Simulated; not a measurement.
# SnSb (F-43m): phonons and vibrational spectra, part 2 of 2

Aim: the vibrations of SnSb (F-43m), their spectra, and whether the structure is stable.

DFT PBEsol, scalar-relativistic, plane waves, PAW; PAW set soft_1.

So far. Step 3 (Tight relaxation): The forces vanish by symmetry and the pressure is 0.000 GPa, within the tolerances set. The cell now holds 38.82 Å³/atom. The relaxed cell has a = 6.772 Å (conventional setting).

**4. Modes at Γ**

The zone centre comes first: it holds the modes that light can see, as far as symmetry allows. No field response is asked, since the mesh shows no gap.

input.yaml reads:

```yaml
crystal:
  lattice:
    - [0.0, 3.3859000584, 3.3859000584]
    - [3.3859000584, 0.0, 3.3859000584]
    - [3.3859000584, 3.3859000584, 0.0]
  atoms:
    - { symbol: Sn, position: [0.0, 0.0, 0.0] }
    - { symbol: Sb, position: [0.75, 0.75, 0.75] }
kpoints:
  mp_grid: { grid: [12, 12, 12] }
hamiltonian:
  xc: pbesol
  pseudopotentials: { kind: paw, paw: { folder: soft_1 }, xc_functional: pbe }
scf:
  occupations: { method: methfessel_paxton, width: 0.2 }
output:
  eigenvalues: true
phonons:
  method: dfpt
```

The run is started by

```
dft run input.yaml --threads 4 --pin off --max-ram 10240MiB --backend cpu --events-out ev --progress --plain --runs-dir out
```

Numbers of over 12 decimals in the logs are rounded to 6 here.

What it wrote:

```text
zone centre: on kpoints.mp_grid the ground state, and the responses unless they are solved on pairs of k-points, stand on 163 of the mesh's 1728 k-points, reduced under 8 symmetry operations, with k and −k counted as one. Each operation leaves every solved displacement unchanged or reverses it
[...]
Crystal: 2 atoms, lattice volume = 77.634 Å³
Basis set: ecut = 420 eV, 1471 PW (Γ), exchange–correlation on 72×72×72 points (8 copies of the dense FFT grid, shifted against one another)
Bands: 19, of which v1, the nominal top of the filled ones, is band 15 counted from 1 (14 counted from 0)
Symmetry: 24 space group operations
k-points: 163 of 1728 (irreducible under 8 space group operations, time reversal used)
[...]
SCF iter   1: F=—  HF=-12357.554858 eV  |F-HF|=—  |Δ(HF+E_count)|=         —  Δρ=1.54e-2  dr2=2.14e-1  ethr=3.10e-3  ⟨swp⟩=5.9  Hψ=16111  notcnv=0
[...]
SCF iter  10: F=-12357.504799 eV  HF=-12357.504799 eV  |F-HF|=3.64e-12  |Δ(HF+E_count)|=  6.73e-11  S|Δr|=    0.00e0  Δρ=5.09e-8  dr2=5.31e-12  ethr=1.00e-12  ⟨swp⟩=6.7  Hψ=13623  notcnv=0
SCF 1 converged in 10 iterations: F = -12357.504799 eV  dr2 = 5.31e-12
[...]
DFPT response loops at Γ: preconditioner auto → Kerker (q_TF=auto, 2.315 Å⁻¹) (partly filled bands, converged f_vac=0.116); β = 1.00, the filter's whole step (`scf.mixing.beta` (0.50) is not read by the response loops under this deck's `scf.mixing.preconditioner`; to damp them name `kerker` or `kerker_dos`, under which they read `scf.mixing.beta`, and type it under 1.00, their step now; both keys bind the ground state too); Broyden in place of MSR1
SCF converged after 10 iterations
[...]
Free energy (F): -12357.504799 eV
[...]
Internal energy: -12357.501835 eV  (E = F + TS)
E sigma→0 (E₀):  -12357.504058 eV
Entropy (-TS):   -0.002964 eV (-1.482 meV/atom)
Fermi energy:    6.936993 eV
[...]
--- Band table (eV; the first three rows and the last of 163) ---
  k-point 0: bands = [... 11 lower, 3.4377, 5.5527, 5.5527, 5.5527, 8.0179, 8.0179, 8.0179, 10.9056]
  k-point 1: bands = [... 11 lower, 3.0531, 5.4635, 5.4635, 5.6862, 8.1447, 8.1447, 8.1490, 11.2136]
  k-point 2: bands = [... 11 lower, 2.2473, 5.2561, 5.2561, 5.7525, 8.4394, 8.4394, 8.6604, 11.8981]
  k-point 162: bands = [... 11 lower, -0.9224, 3.2214, 3.2889, 8.3237, 8.8681, 9.5912, 10.1167, 13.5929]
--- Phonons (Γ-DFPT): 2 representative perturbations + reference, on 163 of 1728 k-points (Σ response iterations 6) ---
  k mesh reduced under 8 symmetry operations, with k and −k counted as one. Each operation leaves every solved displacement unchanged or reverses it
  ASR residual: 5.171e-5 → 0.000e0 eV/Å²; symmetrization residual: 2.737e-5 eV/Å²
  ASR residual per site (eV/Å²): 5.00e-5 5.17e-5
  Γ frequencies (cm⁻¹): 0.00 0.00 0.00 136.69 136.69 136.69
  non-analytic LO–TO correction: not included (Born effective charges unavailable; polar crystals: no LO–TO splitting at Γ)
```

Run time: 25 s. Hardware: 4 threads of Arm Neoverse V1, shared host; peak memory 0.95 GiB.

Numbers from this step:

| Property | Result |
| --- | --- |
| sum-rule residual before enforcement | 5.17e-5 eV/Å² |
| point group | -43m |
| highest optical zone-centre mode (no LO-TO term) | 136.7 cm⁻¹ |
| lowest optical zone-centre mode | 136.7 cm⁻¹ |

Patterns of degenerate modes are one choice out of their space. The modes at Γ (shares of kinetic energy by element, %):

| mode | frequency (cm⁻¹) | symmetry | Sn % | Sb % |
| --- | --- | --- | --- | --- |
| 1 | 0.0 | acoustic | 49 | 51 |
| 2 | 0.0 | acoustic | 49 | 51 |
| 3 | 0.0 | acoustic | 49 | 51 |
| 4 | 136.7 | T2 | 51 | 49 |
| 5 | 136.7 | T2 | 51 | 49 |
| 6 | 136.7 | T2 | 51 | 49 |

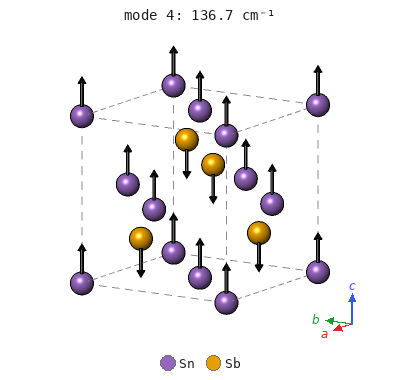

Displacement patterns of mode 4 at Γ; arrows are exaggerated. Some periodic images of atoms are drawn too.

Before it was imposed, the acoustic sum rule was missed by 5.2e-5 eV/Å². Small misses are needed for a sound result but don't prove that mesh and cutoff are converged. The lowest optical mode is real, 137 cm⁻¹.

**5. The dispersion**

Stability and thermal properties need the whole zone. Linear response on a 4×4×4 q mesh gives force constants as far as a supercell of that size would.

Edit input.yaml of step 4 so:

```diff
@@ -19 +19,8 @@
   method: dfpt
+  qmesh: [4, 4, 4]
+  temperatures: { t_max: 1000, t_step: 50 }
+  qpath:
+    path:
+      - [[0.0, 0.0, 0.0], [-0.5, -0.5, 0.0], [-0.375, -0.375, 0.25]]
+      - [[-0.375, 0.0, 0.375], [0.0, 0.0, 0.0], [0.0, 0.0, 0.5], [-0.5, -0.25, 0.25], [-0.5, -0.5, 0.0]]
+    npoints: 10
```

What it wrote:

```text
[...]
Crystal: 2 atoms, lattice volume = 77.634 Å³
Basis set: ecut = 420 eV, 1471 PW (Γ), exchange–correlation on 72×72×72 points (8 copies of the dense FFT grid, shifted against one another)
Bands: 19, of which v1, the nominal top of the filled ones, is band 15 counted from 1 (14 counted from 0)
Symmetry: 24 space group operations
k-points: 72 of 1728 (time reversal used)
[...]
SCF iter   1: F=—  HF=-12357.554854 eV  |F-HF|=—  |Δ(HF+E_count)|=         —  Δρ=1.54e-2  dr2=2.14e-1  ethr=3.10e-3  ⟨swp⟩=5.8  Hψ=7085  notcnv=0
[...]
SCF iter  10: F=-12357.504799 eV  HF=-12357.504799 eV  |F-HF|=5.46e-12  |Δ(HF+E_count)|=  7.46e-11  S|Δr|=    0.00e0  Δρ=5.05e-8  dr2=5.23e-12  ethr=1.00e-12  ⟨swp⟩=6.6  Hψ=6054  notcnv=0
SCF 1 converged in 10 iterations: F = -12357.504799 eV  dr2 = 5.23e-12
[...]
phonons: the bands overlap, so this run is a metal and interpolates without the dipole-dipole term. If the crystal is really an insulator or semiconductor, its LO-TO splitting is missing
NSCF: frozen V_eff on 72 k-points
WARN: eigensolver did not converge in 5 slots of this pass, the one above among them; of largest residual over every band (k=15): 1 band(s) unlocked (lowest unlocked band 18, counted from 0; max residual 1.86e-5 eV among the unlocked bands, 1.86e-5 eV over every band); of lowest unlocked band (k=15): band 18
[...]
DFPT response loops at q = (0, 0, 0) (fractional): preconditioner auto → Kerker (q_TF=auto, 2.315 Å⁻¹) (partly filled bands, converged f_vac=0.116); β = 1.00, the filter's whole step (`scf.mixing.beta` (0.50) is not read by the response loops under this deck's `scf.mixing.preconditioner`; to damp them name `kerker` or `kerker_dos`, under which they read `scf.mixing.beta`, and type it under 1.00, their step now; both keys bind the ground state too); Broyden in place of MSR1
[...]
SCF converged after 10 iterations
[...]
Free energy (F): -12357.504799 eV
[...]
Internal energy: -12357.501835 eV  (E = F + TS)
E sigma→0 (E₀):  -12357.504058 eV
Entropy (-TS):   -0.002964 eV (-1.482 meV/atom)
Fermi energy:    6.936993 eV
[...]
--- Band table (eV; the first three rows and the last of 72) ---
  k-point 0: bands = [... 11 lower, 3.4377, 5.5527, 5.5527, 5.5527, 8.0179, 8.0179, 8.0179, 10.9056]
  k-point 1: bands = [... 11 lower, 3.0531, 5.4635, 5.4635, 5.6862, 8.1447, 8.1447, 8.1490, 11.2136]
  k-point 2: bands = [... 11 lower, 2.2473, 5.2561, 5.2561, 5.7525, 8.4394, 8.4394, 8.6604, 11.8981]
  k-point 71: bands = [... 11 lower, -0.9224, 3.2214, 3.2889, 8.3237, 8.8681, 9.5912, 10.1167, 13.5929]
--- Phonons (Γ-DFPT): 2 representative perturbations + reference (Σ response iterations 6) ---
  ASR residual: 4.476e-5 → 0.000e0 eV/Å²; symmetrization residual: 2.640e-5 eV/Å²
  ASR residual per site (eV/Å²): 4.48e-5 4.42e-5
  Γ frequencies (cm⁻¹): 0.00 0.00 0.00 136.69 136.69 136.69
--- Phonons (arbitrary-q DFPT): 8 irreducible q on the 4×4×4 mesh ---
  q = [0.0000, 0.0000, 0.0000] (star 1, of the zone-centre solve; hermiticity 1.28e-5, symmetrization 2.78e-12): -0.00 0.00 0.00 136.69 136.69 136.69
  q = [0.0000, 0.0000, 0.2500] (star 8, 2 solved perturbations on 936 of 1728 k-point pairs; hermiticity 1.09e-5, symmetrization 6.65e-12): -13.63 -13.63 16.09 131.73 141.03 141.03
[...]
q = [0.0000, 0.2500, 0.2500] (star 6, 4 solved perturbations in 1608 linear systems a pass and spin channel, the states on 510 of 1728 k-point pairs; hermiticity 8.75e-6, symmetrization 1.37e-12): -25.51 -25.51 39.18 113.65 143.67 143.67
[...]
sum rule: each row above includes the acoustic sum rule's correction from the zone centre's row sums; it moved no ω² by more than (0.32 cm⁻¹)²
  mesh force constants: q→R imaginary residual 6.54e-18; ASR residual 4.476e-5 → 0.000e0 eV/Å²; symmetrization residual 3.553e-15 eV/Å²
  interpolated dispersion: 62 rows × 6 modes
  density of states and harmonic sums: on the 16×16×16 q-mesh, interpolated from the force constants of a 4×4×4 supercell (no non-analytic term)
  largest difference from the sums on the solved wave vectors: F 8.18e-2 eV, S 1.01e-4 and C_V 1.94e-5 eV/K
  zero-point energy: 0.026897 eV/cell   skipped modes (ω ≤ 0): 247, of them read as no rigid motion or as one in doubt: 244 (1.696e0 modes/cell left out, lowest -37.94 cm⁻¹)   left out of the sums: 2.83e-1 of the cell's modes: C_V's classical limit lies that fraction below 3 k_B per atom; for a crystal, a wire or a layer, F and S can be off by more, and a phonons.interpolated_qmesh denser along its periods is the remedy for the sampling
```

Elapsed: 11 min, on 4 threads; peak memory 5.4 GiB; 42 min of CPU time.

This step gave:

```yaml
sum_rule_residual_before_enforcement: 4.48e-5 eV/Å²
lowest_frequency_on_the_path: -38.04 cm⁻¹
highest_frequency: 144.9 cm⁻¹
lowest_mode_on_the_q_mesh_acoustic_ones_at_the_zone_centre_apart: -35.6 cm⁻¹
```

Frequencies (cm⁻¹) solved at each irreducible wavevector; negative means imaginary. Frequencies by wavevector, by row:

| q in reciprocal lattice units | star | mode 1 | mode 2 | mode 3 | mode 4 | mode 5 | mode 6 |
| --- | --- | --- | --- | --- | --- | --- | --- |
| 0 0 0 | 1 | 0 | 0 | 0 | 136.7 | 136.7 | 136.7 |
| 0 0 0.25 | 8 | -13.6 | -13.6 | 16.1 | 131.7 | 141 | 141 |
| 0 0 -0.5 | 4 | -14.8 | -14.8 | 73.8 | 92.9 | 140.2 | 140.2 |
| 0 0.25 0.25 | 6 | -25.5 | -25.5 | 39.2 | 113.7 | 143.7 | 143.7 |
| 0 0.25 -0.5 | 24 | -24.8 | -21.4 | 63 | 104.8 | 125 | 134.1 |
| 0 0.25 -0.25 | 12 | -35.6 | -19.1 | 49.1 | 116 | 122.3 | 138.6 |
| 0 -0.5 -0.5 | 3 | 22.6 | 22.6 | 68.5 | 107.2 | 128.4 | 128.4 |
| 0.25 -0.5 -0.25 | 6 | -32.7 | -16.6 | 68.5 | 112.3 | 117.3 | 121 |

Interpolated from a 4×4×4 q mesh. Phonon branches along the path, in cm⁻¹:

| point | branch 1 | branch 2 | branch 3 | branch 4 | branch 5 | branch 6 |
| --- | --- | --- | --- | --- | --- | --- |
| Γ | 0 | 0 | 0 | 137 | 137 | 137 |
| X | 23 | 23 | 68 | 107 | 128 | 128 |
| U | -23 | 13 | 61 | 109 | 114 | 132 |
| jump to K | -23 | 13 | 61 | 109 | 114 | 132 |
| Γ | 0 | 0 | 0 | 137 | 137 | 137 |
| L | -15 | -15 | 74 | 93 | 140 | 140 |
| W | -33 | -17 | 68 | 112 | 117 | 121 |
| X | 23 | 23 | 68 | 107 | 128 | 128 |

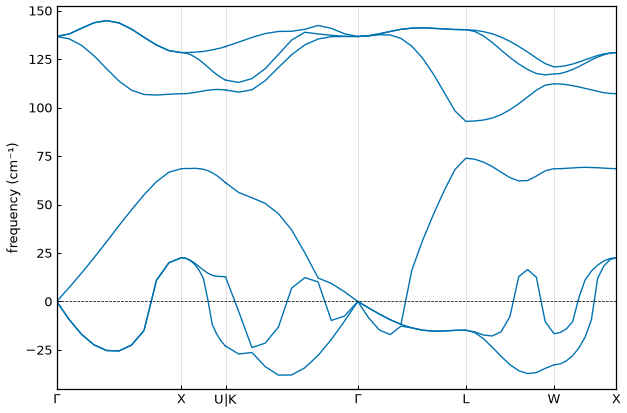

Phonon branches along the path.

The phonon density of states has structure finer than the step of the table below, so its rows give means over 10 cm⁻¹, whole bins alone (the curve runs from -39 to 145 cm⁻¹). Peaks (cm⁻¹: height): -19.0: 0.0818, 13.0: 0.0356, 63.0: 0.0739, 109.0: 0.107, 139.0: 0.143.

Tetrahedra on a 16×16×16 mesh, mean over bins of 2 cm-1. Interpolated from a 4×4×4 q mesh. Table of phonon density of states by wavenumber; means over each step:

| wavenumber (cm⁻¹) | phonon density of states (1/cm⁻¹/cell) |
| --- | --- |
| -30 | 0.0637 |
| -20 | 0.0678 |
| -10 | 0.0224 |
| 0 | 0.0130 |
| 10 | 0.0213 |
| 20 | 0.00751 |
| 30 | 0.00553 |
| 40 | 0.00871 |
| 50 | 0.0163 |
| 60 | 0.0468 |
| 70 | 0.0163 |
| 80 | 0 |
| 90 | 7.3e-4 |
| 100 | 0.0187 |
| 110 | 0.0551 |
| 120 | 0.0516 |
| 130 | 0.0837 |
| 140 | 0.0897 |

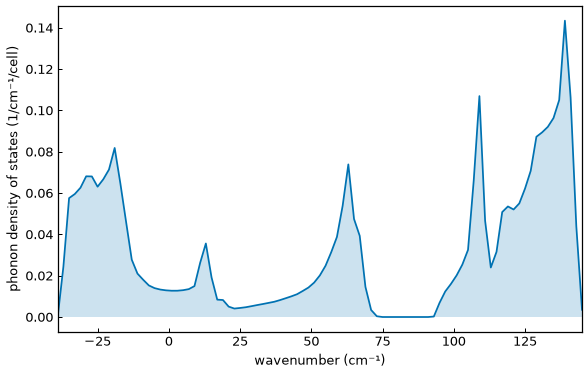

Phonon density of states, plotted against wavenumber.

The partial phonon density of states has structure finer than the step of the table below, so its rows give means over 10 cm⁻¹, whole bins alone (the curve runs from -48.4 to 159 cm⁻¹). Peaks (cm⁻¹: height): Sb -23.6: 0.0413, 13.0: 0.0205, 62.6: 0.0528, 138.3: 0.0546; Sn -23.6: 0.0348, 13.0: 0.0152, 108.3: 0.0653, 138.3: 0.0625.

Phonopy on the run's constants, 15x15x15 mesh, Gaussian sigma 2.0 cm-1. Interpolated from a 4×4×4 q mesh. Partial phonon density of states against wavenumber; means over each step; values in 1/cm⁻¹/cell:

| wavenumber (cm⁻¹) | Sb | Sn |
| --- | --- | --- |
| -40 | 0.00823 | 0.00578 |
| -30 | 0.0344 | 0.0265 |
| -20 | 0.0369 | 0.0311 |
| -10 | 0.0138 | 0.0112 |
| 0 | 0.00304 | 0.00238 |
| 10 | 0.0127 | 0.00944 |
| 20 | 0.00641 | 0.00483 |
| 30 | 0.00357 | 0.00220 |
| 40 | 0.00581 | 0.00284 |
| 50 | 0.0127 | 0.00419 |
| 60 | 0.0393 | 0.00425 |
| 70 | 0.0178 | 7.1e-4 |
| 80 | 9.0e-5 | 3.2e-6 |
| 90 | 8.2e-5 | 0.00171 |
| 100 | 0.00196 | 0.0180 |
| 110 | 0.00725 | 0.0468 |
| 120 | 0.0184 | 0.0329 |
| 130 | 0.0356 | 0.0470 |
| 140 | 0.0410 | 0.0469 |
| 150 | 0.00131 | 0.00143 |

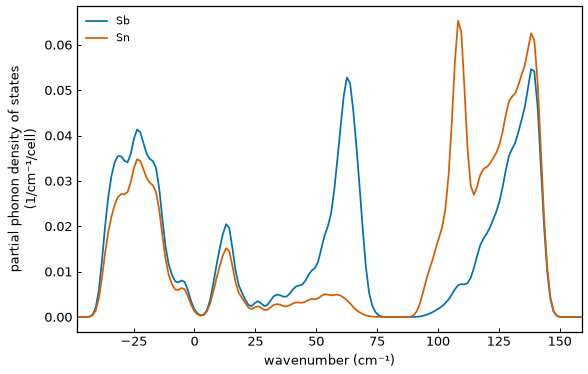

Partial phonon density of states against wavenumber.

Second derivatives of the energy by pair, one row for each kind of neighbour of each atom listed. Each entry sums the pair over the periodic images of the supercell that the q mesh stands for, and in a polar crystal it holds the long-range dipole part too. Force constants by pair, by row:

| atom | neighbour | distance (Å) | third of the trace (eV/Å²) | along the pair's line (eV/Å²) |
| --- | --- | --- | --- | --- |
| Sn1 | itself | 0 | 4.31 | – |
| Sn1 | Sb | 2.932 | -1.246 | -2.865 |
| Sn1 | Sn | 4.788 | 0.0209 | 0.001 |
| Sn1 | Sb | 5.615 | 0.0661 | 0.0696 |
| Sn1 | Sn | 6.772 | 0.0105 | -0.0041 |
| Sn1 | Sb | 7.379 | -0.0186 | -0.0964 |
| Sb2 | itself | 0 | 3.015 | – |
| Sb2 | Sn | 2.932 | -1.246 | -2.865 |
| Sb2 | Sb | 4.788 | 0.128 | 0.3455 |
| Sb2 | Sn | 5.615 | 0.0661 | 0.0696 |
| Sb2 | Sb | 6.772 | -0.0138 | -0.0504 |
| Sb2 | Sn | 7.379 | -0.0186 | -0.0964 |

Symmetry leaves 8 wavevectors to solve. The lowest mode among them, the acoustic zeros apart, lies at q = (0, 0.25, -0.25) and is imaginary, 35.6i cm⁻¹, so the energy falls along it.

**6. Isotope substitution, element Sb, natural mass 121.76 amu**

An isotope changes the mass and not the force constants, so no new electronic calculation is needed; the shifts show which modes move this element.

The same force constants with the mass of Sb changed from 121.760 to 122.904 u (phonopy, no LO-TO term). Both lists are sorted by frequency; levels can cross, so a row need not hold one and the same mode. Modes under 3 cm⁻¹ are left out. Isotope shifts, by row:

| q | rank | natural mass (cm⁻¹) | changed mass (cm⁻¹) |
| --- | --- | --- | --- |
| 0 0 0 | 4 | 136.7 | 136.4 |
| 0 0 0 | 5 | 136.7 | 136.4 |
| 0 0 0 | 6 | 136.7 | 136.4 |
| 0 0 0.25 | 1 | -13.63 | -13.6 |
| 0 0 0.25 | 2 | -13.63 | -13.6 |
| 0 0 0.25 | 3 | 16.09 | 16.04 |
| 0 0 0.25 | 4 | 131.7 | 131.5 |
| 0 0 0.25 | 5 | 141 | 140.7 |
| 0 0 0.25 | 6 | 141 | 140.7 |
| 0 0 -0.5 | 1 | -14.81 | -14.77 |
| 0 0 -0.5 | 2 | -14.81 | -14.77 |
| 0 0 -0.5 | 3 | 73.85 | 73.52 |
| 0 0 -0.5 | 4 | 92.9 | 92.89 |
| 0 0 -0.5 | 5 | 140.2 | 139.8 |
| 0 0 -0.5 | 6 | 140.2 | 139.8 |
| 0 0.25 0.25 | 1 | -25.51 | -25.45 |
| 0 0.25 0.25 | 2 | -25.51 | -25.45 |
| 0 0.25 0.25 | 3 | 39.18 | 39.04 |
| 0 0.25 0.25 | 4 | 113.7 | 113.5 |
| 0 0.25 0.25 | 5 | 143.7 | 143.4 |
| 0 0.25 0.25 | 6 | 143.7 | 143.4 |

A mode of this element alone would shift by -0.47 %. The highest zone-centre frequency without the field goes from 136.7 to 136.4 cm⁻¹ (-0.2 %). The product of the frequency ratios over all optical modes at Γ is 0.993; the product rule, (m/m′)^(3k/2) (M′/M)^(3/2) with k = 1 such atoms and M the mass of the cell, gives 0.993.

**7. Isotope substitution, element Sn, natural mass 118.71 amu**

The same for Sn, from 118.71 to 123.91 u.

A mode of this element alone would shift by -2.12 %. The highest zone-centre frequency without the field goes from 136.7 to 135.2 cm⁻¹ (-1.1 %). The product of the frequency ratios over all optical modes at Γ is 0.968; the product rule, (m/m′)^(3k/2) (M′/M)^(3/2) with k = 1 such atoms and M the mass of the cell, gives 0.968.

**8. What came out**

```json
{
 "space group after relaxation (within 0.01 Å)": "F-43m",
 "volume per atom": "38.8 Å³",
 "electronic character": "no gap on this mesh",
 "highest optical zone-centre mode (no LO-TO term)": "137 cm⁻¹",
 "lowest optical zone-centre mode": "137 cm⁻¹",
 "lowest mode on the q mesh (acoustic ones at the zone centre apart)": "-35.6 cm⁻¹",
 "highest frequency": "145 cm⁻¹",
 "imaginary modes on the 4×4×4 q mesh": "yes"
}
```

**Reading.** Modes are clearly imaginary (beyond 10i cm⁻¹) at 6 of the 8 irreducible wavevectors, most at q = (0, 0.25, -0.25) (35.6i cm⁻¹), so this structure is not a minimum of the energy. The optical modes at Γ form one degenerate level at 137 cm⁻¹. Where the functional closes the gap at Γ, the partly filled states at that one point of a Γ-centred mesh soften the zone-centre modes by up to a few per cent. With no gap, or one that is small against the smearing, the frequencies hang on the k mesh and the smearing, most of all near Kohn anomalies. The phonon runs are without spin polarisation, although the cell has an odd electron count. Spin-orbit coupling is left out, which can matter for the heavy elements here. The PAW files were made for PBE and serve the other functionals too. A phonon run warned that its eigensolver left some bands unconverged in a pass. These are harmonic frequencies at zero temperature: anharmonic shifts, linewidths and thermal expansion are left out.

[Logs are printed without paths, hosts, clocks, repeated set-up lines and the standing remarks that a program may print on its own settings, such as how far it seeks lower states.]

[Hosts, paths, dates, database ids (printed as entryN), source tags and the programs' standing remarks are cut or masked in the printed files.]
